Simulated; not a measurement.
# Ca₂AsI: zone-centre modes as displacements

Ca₂AsI (space group R3̄m, No. 166), with a = 4.268 Å and c = 21.613 Å. The arrows show how the atoms move in two of the vibrations at the zone centre; half a period later all arrows turn round. Modes computed with LDA by linear response (a plane-wave cutoff of 420 eV and 9 × 9 × 9 k-points), at the computed lattice constants.

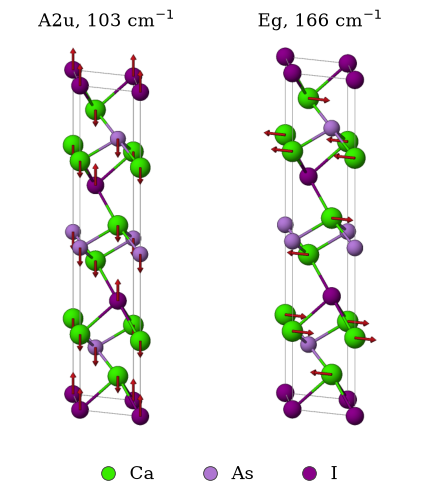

- The A2u mode at 103 cm⁻¹: I has 55 % of the kinetic energy. It absorbs infrared light.
- The Eg mode at 166 cm⁻¹ is twofold, so the motion can also point elsewhere; in it only Ca atoms move. It absorbs no infrared light.

The run (DFPT phonons, LDA, Ca2AsI, 4 atoms, k-mesh 9×9×9, cutoff 420 eV) took 7.5 min on 2 threads of Intel Xeon Platinum 8375C at 2.90GHz (Ice Lake), shared host.
